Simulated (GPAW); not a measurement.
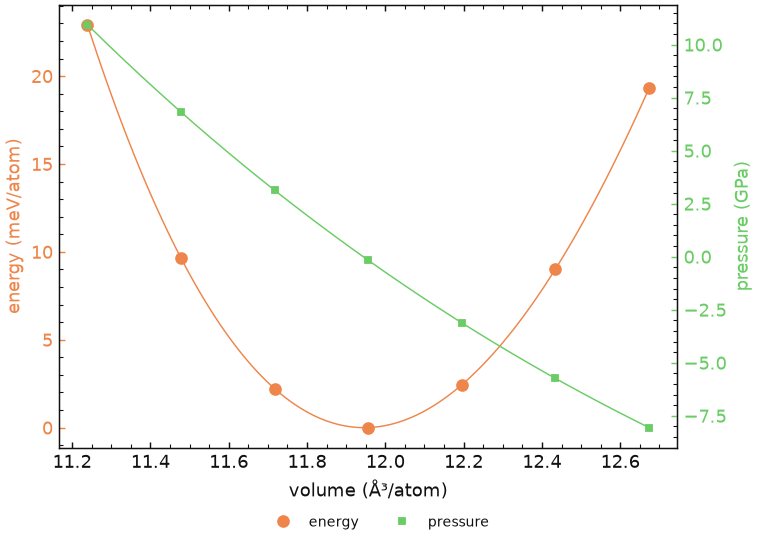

The plot gives the computed energy and pressure against volume for AlNi, space group Pm-3m (No. 221).

Cell as given: a = 2.881 Å, b = 2.881 Å, c = 2.881 Å, α = 90.00°, β = 90.00°, γ = 90.00°; 2 atoms.

Calculation (GPAW 26.7.0): PAW DFT in plane waves, on a grid or in atomic orbitals, collinear spins; energies at scaled volumes of the given cell, shape and fractions fixed, counted from the fit's minimum, third-order Birch-Murnaghan fit. Level: RPBE with D3, collinear spin.

- k mesh: 7×7×7
- occupations: Fermi–Dirac
- smearing width: 0.05 eV
- potentials: GPAW PAW data sets (gpaw data 1.2.1)
- wave cutoff: 600 eV
- program settings: basis pw

**What equilibrium volume and bulk modulus follow from the curve?**

A third-order Birch–Murnaghan fit gives V0 = 11.95 Å³/atom, B0 = 156 GPa and B′ = 4.7.

**What does the pressure do across the range?**

It falls from 10.94 GPa at volume 11.24 Å³/atom to −8.06 GPa at 12.67 Å³/atom, and changes sign near 11.94 Å³/atom.

Time and hardware: the RPBE+D3 equation of state behind this (2 atoms in its input) needed 91 s (wall time) on one thread of Intel Xeon Platinum 8488C (Sapphire Rapids). The host was shared, so the time is rough.
